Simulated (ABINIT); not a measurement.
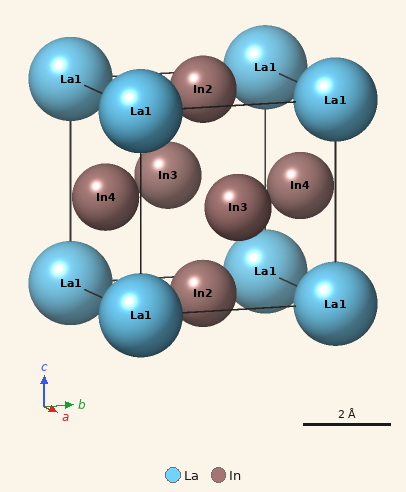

*The structure (spheres-only view of the cell of the calculation, seen slightly off an axis; atoms are numbered from 1 in the order of the input). An atom can appear more than once, as a periodic image.*

LaIn3: positron calculation (part 1 of 2)

LaIn3 (Pm-3m, 4 atoms in the cell), computed with Kohn-Sham DFT of a periodic cell, LDA, JTH PAW LDA v2.0 sp, no spin polarisation (ABINIT 10.8.3).

The structure derives from a Materials Project entry.

**The input**
```
ndtset 2

pp_dirpath "./"
pseudos "La.LDA_PW-JTH.xml, In.LDA_PW-JTH_sp.xml"

structure "poscar:POSCAR"
natom 4

ecut 544.227725 eV
pawecutdg 40.0

ixc 7

nstep 80

iomode 3
prteig 0
prtebands 0
prtwf 0

kptopt1 1
ngkpt1 4 4 4
nshiftk1 1
shiftk1 0.0 0.0 0.0
nband1 17
occopt1 6
tsmear1 0.2 eV
tolvrs1 1.0e-10
prtden1 1

positron2 1
ixcpositron2 11
getden2 1
kptopt2 0
nkpt2 1
kpt2 0.0 0.0 0.0
nband2 1
occopt2 2
occ2 1.0
posocc2 1.0
toldfe2 1.0e-7
nline2 10
nnsclo2 2
optforces2 0
optstress2 0
prtden2 0
```

**File POSCAR**
```
LaIn3
1.0
    4.7740503900      0.0000000000      0.0000000000
    0.0000000000      4.7740503900      0.0000000000
    0.0000000000      0.0000000000      4.7740503900
La In
1 3
Direct
    0.0000000000      0.0000000000      0.0000000000  La
    0.5000000000      0.5000000000      0.0000000000  In
    0.0000000000      0.5000000000      0.5000000000  In
    0.5000000000      0.0000000000      0.5000000000  In
```

Hardware: 1 thread of Arm Neoverse V1, 24 GiB of memory available, shared host.

Launch command:
```bash
abinit run.abi > log 2>&1
```

**The program's output**
```
.Version 10.8.3 of ABINIT
 DATASET    1 : space group Pm -3 m (#221); Bravais cP (primitive cubic)
================================================================================
 Values of the parameters that define the memory need for DATASET  1.
     intxc =       0    ionmov =       0      iscf =      17    lmnmax =      32
     lnmax =       8     mgfft =      40  mpssoang =       4    mqgrid =    3001
     natom =       4  nloc_mem =       2    nspden =       1   nspinor =       1
    nsppol =       1      nsym =      48    n1xccc =       1    ntypat =       2
    occopt =       6   xclevel =       1
       mpw =        3140          nfft =       64000          nkpt =          10
 PAW method is used; the additional fine FFT grid is defined by:
   mgfftf=        54    nfftf =    157464
================================================================================
================================================================================

 DATASET    2 : space group Pm -3 m (#221); Bravais cP (primitive cubic)
================================================================================
 Values of the parameters that define the memory need for DATASET  2.
     intxc =       0    ionmov =       0      iscf =      17    lmnmax =      32
     lnmax =       8     mgfft =      40  mpssoang =       4    mqgrid =    3001
     natom =       4  nloc_mem =       2    nspden =       1   nspinor =       1
    nsppol =       1      nsym =      48    n1xccc =       1    ntypat =       2
    occopt =       2   xclevel =       1
       mpw =        1560          nfft =       64000          nkpt =           1
 PAW method is used; the additional fine FFT grid is defined by:
   mgfftf=        54    nfftf =    157464
================================================================================
================================================================================

--------------------------------------------------------------------------------
------------- Echo of variables that govern the present computation ------------
--------------------------------------------------------------------------------
 -outvars: echo values of preprocessed input variables --------
            acell      1.0000000000E+00  1.0000000000E+00  1.0000000000E+00 Bohr
              amu      1.38905500E+02  1.14820000E+02
             ecut      2.00000000E+01 Hartree
           getden1          0
           getden2          1
              ixc           7
      ixcpositron1          1
      ixcpositron2         11
           jdtset        1    2
           kptopt1          1
           kptopt2          0
         kptrlatt        4    0    0      0    4    0      0    0    4
          kptrlen1     3.60865910E+01
          kptrlen2     3.00000000E+01
            natom           4
            nband1         17
            nband2          1
           ndtset           2
            ngfft          40      40      40
          ngfftdg          54      54      54
             nkpt1         10
             nkpt2          1
            nline1          4
            nline2         10
           nnsclo1          0
           nnsclo2          2
            nstep          80
             nsym          48
           ntypat           2
           occopt1          6
           occopt2          2
        optforces1          2
        optforces2          0
        optstress1          1
        optstress2          0
        pawecutdg      4.00000000E+01 Hartree
         positron1          0
         positron2          1
           prtden1          1
           prtden2          0
        prtebands           0
           prteig           0
            prtwf           0
            rprim      9.0216477484E+00  0.0000000000E+00  0.0000000000E+00
                       0.0000000000E+00  9.0216477484E+00  0.0000000000E+00
                       0.0000000000E+00  0.0000000000E+00  9.0216477484E+00
           shiftk1     0.00000000E+00  0.00000000E+00  0.00000000E+00
           shiftk2     5.00000000E-01  5.00000000E-01  5.00000000E-01
          spgroup         221
           toldfe1     0.00000000E+00 Hartree
           toldfe2     1.00000000E-07 Hartree
           tolvrs1     1.00000000E-10
           tolvrs2     0.00000000E+00
           tsmear1     7.34986444E-03 Hartree
           tsmear2     1.00000000E-02 Hartree
            typat      1  2  2  2
           useylm           1
           xangst      0.0000000000E+00  0.0000000000E+00  0.0000000000E+00
                       2.3870251950E+00  2.3870251950E+00  0.0000000000E+00
                       0.0000000000E+00  2.3870251950E+00  2.3870251950E+00
                       2.3870251950E+00  0.0000000000E+00  2.3870251950E+00
            xcart      0.0000000000E+00  0.0000000000E+00  0.0000000000E+00
                       4.5108238742E+00  4.5108238742E+00  0.0000000000E+00
                       0.0000000000E+00  4.5108238742E+00  4.5108238742E+00
                       4.5108238742E+00  0.0000000000E+00  4.5108238742E+00
             xred      0.0000000000E+00  0.0000000000E+00  0.0000000000E+00
                       5.0000000000E-01  5.0000000000E-01  0.0000000000E+00
                       0.0000000000E+00  5.0000000000E-01  5.0000000000E-01
                       5.0000000000E-01  0.0000000000E+00  5.0000000000E-01
            znucl       57.00000   49.00000

================================================================================

 chkinp: Checking input parameters for consistency, jdtset=   1.

 chkinp: Checking input parameters for consistency, jdtset=   2.

================================================================================
== DATASET  1 ==================================================================

--- !DatasetInfo
iteration_state: {dtset: 1, }
dimensions: {natom: 4, nkpt: 10, mband: 17, nsppol: 1, nspinor: 1, nspden: 1, mpw: 3140, }
cutoff_energies: {ecut:  20.0, pawecutdg:  40.0, }
electrons: {nelect:   2.00000000E+01, charge:   0.00000000E+00, occopt:   6.00000000E+00, tsmear:   7.34986444E-03, }
meta: {optdriver: 0, ionmov: 0, optcell: 0, iscf: 17, paral_kgb: 0, }
...

 Exchange-correlation functional for the present dataset will be:
  LDA: Perdew-Wang 92 LSD fit to Ceperley-Alder data - ixc=7
  J.P.Perdew and Y.Wang, PRB 45, 13244 (1992)

 Real(R)+Recip(G) space primitive vectors, cartesian coordinates (Bohr,Bohr^-1):
 R(1)=  9.0216477  0.0000000  0.0000000  G(1)=  0.1108445  0.0000000  0.0000000
 R(2)=  0.0000000  9.0216477  0.0000000  G(2)=  0.0000000  0.1108445  0.0000000
 R(3)=  0.0000000  0.0000000  9.0216477  G(3)=  0.0000000  0.0000000  0.1108445
 Unit cell volume ucvol=  7.3427307E+02 bohr^3
 Angles (23,13,12)=  9.00000000E+01  9.00000000E+01  9.00000000E+01 degrees

 Coarse grid specifications (used for wave-functions):

 getcut: wavevector=  0.0000  0.0000  0.0000  ngfft=  40  40  40
         ecut(hartree)=     20.000   => boxcut(ratio)=   2.20239

 getcut : COMMENT -
  Note that boxcut > 2.2 ; recall that boxcut=Gcut(box)/Gcut(sphere) = 2
  is sufficient for exact treatment of convolution.
  Such a large boxcut is a waste : you could raise ecut
  e.g. ecut=   24.252584 Hartrees makes boxcut=2

 Fine grid specifications (used for densities):

 getcut: wavevector=  0.0000  0.0000  0.0000  ngfft=  54  54  54
         ecut(hartree)=     40.000   => boxcut(ratio)=   2.10239

--- Pseudopotential description ------------------------------------------------
- pspini: atom type   1  psp file is ./La.LDA_PW-JTH.xml
 Pseudopotential format is: paw10
 basis_size (lnmax)=  8 (lmn_size= 32), orbitals=   0   0   1   1   2   2   3   3
 Spheres core radius: rc_sph= 2.51647158
 Shapefunction is SIN type: shapef(r)=[sin(pi*r/rshp)/(pi*r/rshp)]**2
 Radius for shape functions =  1.95079210
 Compensation charge density is not taken into account in XC energy/potential

- pspini: atom type   2  psp file is ./In.LDA_PW-JTH_sp.xml
 Pseudopotential format is: paw10
 basis_size (lnmax)=  5 (lmn_size= 13), orbitals=   0   0   1   1   2
 Spheres core radius: rc_sph= 2.90115454
 Shapefunction is SIN type: shapef(r)=[sin(pi*r/rshp)/(pi*r/rshp)]**2
 Radius for shape functions =  2.20905649
 Compensation charge density is not taken into account in XC energy/potential

   2.89941177E+03                                ecore*ucvol(ha*bohr**3)
--------------------------------------------------------------------------------

================================================================================

--- !BeginCycle
iteration_state: {dtset: 1, }
solver: {iscf: 17, nstep: 80, nline: 4, wfoptalg: 10, }
tolerances: {tolvrs: 1.00E-10, }
...

     iter   Etot(hartree)      deltaE(h)  residm     nres2
 ETOT  1  -38.455462627986    -3.846E+01 2.138E-01 1.122E+00
 ETOT  2  -38.672109418816    -2.166E-01 4.291E-03 1.631E-01
 ETOT  3  -38.670139137536     1.970E-03 1.738E-03 2.798E-02
 ETOT  4  -38.670005567291     1.336E-04 7.314E-03 8.913E-03
 ETOT  5  -38.669958801232     4.677E-05 1.066E-03 1.125E-03
 ETOT  6  -38.669954586057     4.215E-06 5.408E-04 1.254E-04
 ETOT  7  -38.669954313137     2.729E-07 3.940E-04 5.111E-07
 ETOT  8  -38.669954328850    -1.571E-08 2.015E-04 2.134E-07
 ETOT  9  -38.669954327320     1.531E-09 1.676E-04 2.747E-08
 ETOT 10  -38.669954326965     3.549E-10 2.129E-04 7.213E-09
 ETOT 11  -38.669954326962     3.467E-12 8.134E-05 2.729E-10
 ETOT 12  -38.669954326962    -7.176E-13 1.423E-04 1.440E-11

 At SCF step   12       nres2   =  1.44E-11 < tolvrs=  1.00E-10 =>converged.

 Cartesian components of stress tensor (hartree/bohr^3)
  sigma(1 1)=  1.28954284E-04  sigma(3 2)=  0.00000000E+00
  sigma(2 2)=  1.28954284E-04  sigma(3 1)=  0.00000000E+00
  sigma(3 3)=  1.28954284E-04  sigma(2 1)=  0.00000000E+00

--- !ResultsGS
iteration_state: {dtset: 1, }
comment   : Summary of ground state results
lattice_vectors:
- [  9.0216477,   0.0000000,   0.0000000, ]
- [  0.0000000,   9.0216477,   0.0000000, ]
- [  0.0000000,   0.0000000,   9.0216477, ]
lattice_lengths: [   9.02165,    9.02165,    9.02165, ]
lattice_angles: [ 90.000,  90.000,  90.000, ] # degrees, (23, 13, 12)
lattice_volume:   7.3427307E+02
convergence: {deltae: -7.176E-13, res2:  1.440E-11, residm:  1.423E-04, diffor: null, }
etotal    :  -3.86699543E+01
entropy   :   0.00000000E+00
fermie    :   6.48399522E-02
cartesian_stress_tensor: # hartree/bohr^3
- [  1.28954284E-04,   0.00000000E+00,   0.00000000E+00, ]
- [  0.00000000E+00,   1.28954284E-04,   0.00000000E+00, ]
- [  0.00000000E+00,   0.00000000E+00,   1.28954284E-04, ]
pressure_GPa:  -3.7940E+00
xred      :
- [  0.0000E+00,   0.0000E+00,   0.0000E+00, La]
- [  5.0000E-01,   5.0000E-01,   0.0000E+00, In]
- [  0.0000E+00,   5.0000E-01,   5.0000E-01, In]
- [  5.0000E-01,   0.0000E+00,   5.0000E-01, In]
cartesian_forces: # hartree/bohr
- [ -0.00000000E+00,  -0.00000000E+00,  -0.00000000E+00, ]
- [ -0.00000000E+00,  -0.00000000E+00,  -0.00000000E+00, ]
- [ -0.00000000E+00,  -0.00000000E+00,  -0.00000000E+00, ]
- [ -0.00000000E+00,  -0.00000000E+00,  -0.00000000E+00, ]
force_length_stats: {min:   0.00000000E+00, max:   0.00000000E+00, mean:   0.00000000E+00, }
...

 Integrated electronic density in atomic spheres:
 ------------------------------------------------
 Atom  Sphere_radius  Integrated_density
    1        2.51647          7.92447543
    2        2.90115          2.10667119
    3        2.90115          2.10667119
    4        2.90115          2.10667119

================================================================================

 ----iterations are completed or convergence reached----

 Mean square residual over all n,k,spin=   27.703E-07; max=  14.229E-05
 reduced coordinates (array xred) for    4 atoms
       0.000000000000      0.000000000000      0.000000000000
       0.500000000000      0.500000000000      0.000000000000
       0.000000000000      0.500000000000      0.500000000000
       0.500000000000      0.000000000000      0.500000000000
 rms dE/dt=  0.0000E+00; max dE/dt=  0.0000E+00; dE/dt below (all hartree)
    1       0.000000000000      0.000000000000      0.000000000000
    2       0.000000000000      0.000000000000      0.000000000000
    3       0.000000000000      0.000000000000      0.000000000000
    4       0.000000000000      0.000000000000      0.000000000000
```
